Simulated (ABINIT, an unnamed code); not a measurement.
LiBr (Fm-3m), treated twice.

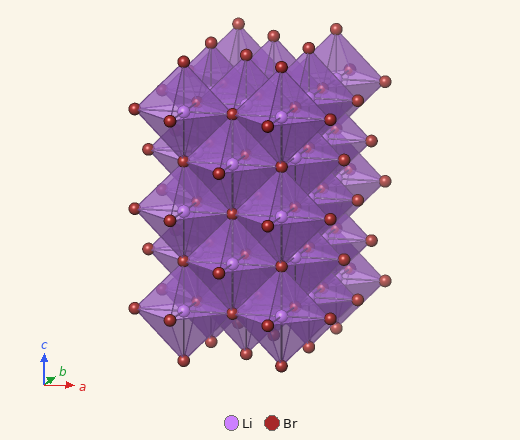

The structure (lithium purple, bromine red). 1×2×2 conventional cells are drawn. Some periodic images of atoms are drawn too.

```xyz
2
Lattice="0.0000 2.7507 2.7506 2.7506 0.0000 2.7506 2.7506 2.7507 0.0000" Properties=species:S:1:pos:R:3 pbc="T T T"
Li    0.0000    0.0000    0.0000
Br    2.7506    2.7507    2.7506
```

The cell and positions come from the Crystallography Open Database and are kept as given unless a step says otherwise.

The first (ABINIT, G0W0 on PBE, norm-conserving files, 4×4×4 mesh, 55 bands, screening to 141.5 eV, Godby-Needs plasmon pole) moved the gap on the mesh from 4.94 eV to 6.95 eV.

**Question.** What gap does the second give (unnamed code, G0W0 on PBE, norm-conserving files, 4×4×4 mesh, 55 bands, screening to 141.5 eV, contour deformation)?

6.95 eV, that is +0.003 eV from the first. These two treatments agree here; that need not hold for other pole counts or grids.

In the G0W0 run levels were corrected at 1 k point alone, so a gap called «on the mesh» is the least over those, and an edge elsewhere would be missed.

The 4×4×4 mesh is coarse for this cell (its supercell is 16 Å along the shortest edge). The RPA ε∞ on it, from the PBE start, is 3.32; such meshes misread the long-range screening, most where the gap is narrow.

Measured cost of this study's runs, whether or not they are used above (PBE, LiBr, 2 atoms), all on 1 thread of Arm Neoverse V2, shared host:

| program | run | k-mesh | cutoff | bands | empty bands | screening cutoff | frequencies | wall time |
| --- | --- | --- | --- | --- | --- | --- | --- | --- |
| unnamed code | G0W0 | 4×4×4 | 898 eV | – | 50 | 141.5 eV | contour deformation | 6.2 s |

Each time is that of one step. Some steps read the files of earlier runs, which need not all be listed here.

[Paths, hosts, dates, memory and timing lines, banners, echoed tables and standing remarks are left out of the program output.]

[Logs are printed without paths, hosts, clocks, repeated set-up lines and the standing remarks that a program may print on its own settings, such as how far it seeks lower states.]

[Runs of the session that timed out or met a known fault of the program may be left out.]

[Hosts, paths, dates, database ids (printed as entryN), source tags and the programs' standing remarks are cut or masked in the printed files.]

[G0W0 gaps are taken among the corrected bands and points alone; a level outside them can change the order at an edge.]

[Where the unnamed code stands beside ABINIT at settings called matched, ABINIT's density can come from a denser mesh and the files from another edition; pairs whose starting gaps differed by over 0.03 eV were left out, so agreement reads better than it is.]
